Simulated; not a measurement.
# The band structure of MgTe by LDA and PBE

MgTe (space group P6₃mc, No. 186); a = 4.520 Å and c = 7.330 Å. The same cell and path were run with LDA and PBE. Each set has its zero at its own valence-band top.

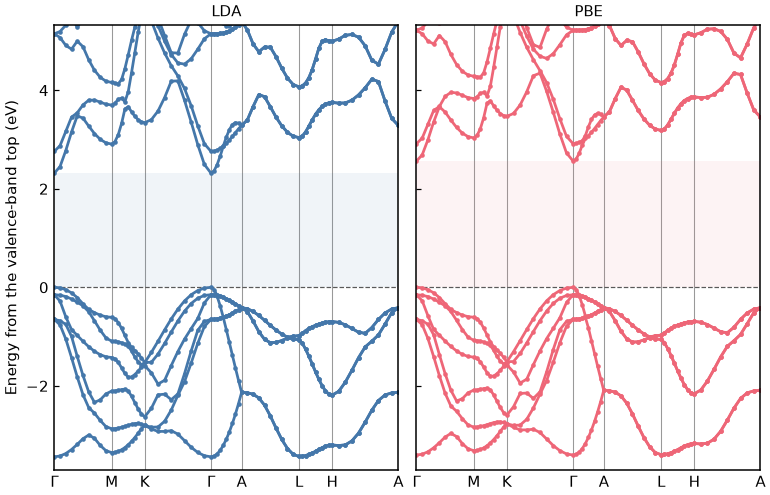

| functional | gap on the path (eV) | smallest vertical gap (eV) | valence top | conduction bottom |
| --- | --- | --- | --- | --- |
| LDA | 2.32 | 2.32 | Γ | Γ |
| PBE | 2.56 | 2.56 | Γ | Γ |

PBE gives the widest gap on this path, 2.56 eV, and LDA the narrowest, 2.32 eV: 0.24 eV apart. Both band edges stay at the same points. Spin–orbit coupling is left out; with Te in the crystal it would split and shift some of these bands, gaps included.

Values given without a source come from calculations.

What the underlying runs cost (SCF, bands and DOS, MgTe, 4 atoms, k-mesh 6×6×4, cutoff 420 eV, dense mesh 12×12×6), all on 2 threads of Arm Neoverse V2, shared host:

| level | wall time |
| --- | --- |
| PBE | 31 s |
| LDA | 30 s |
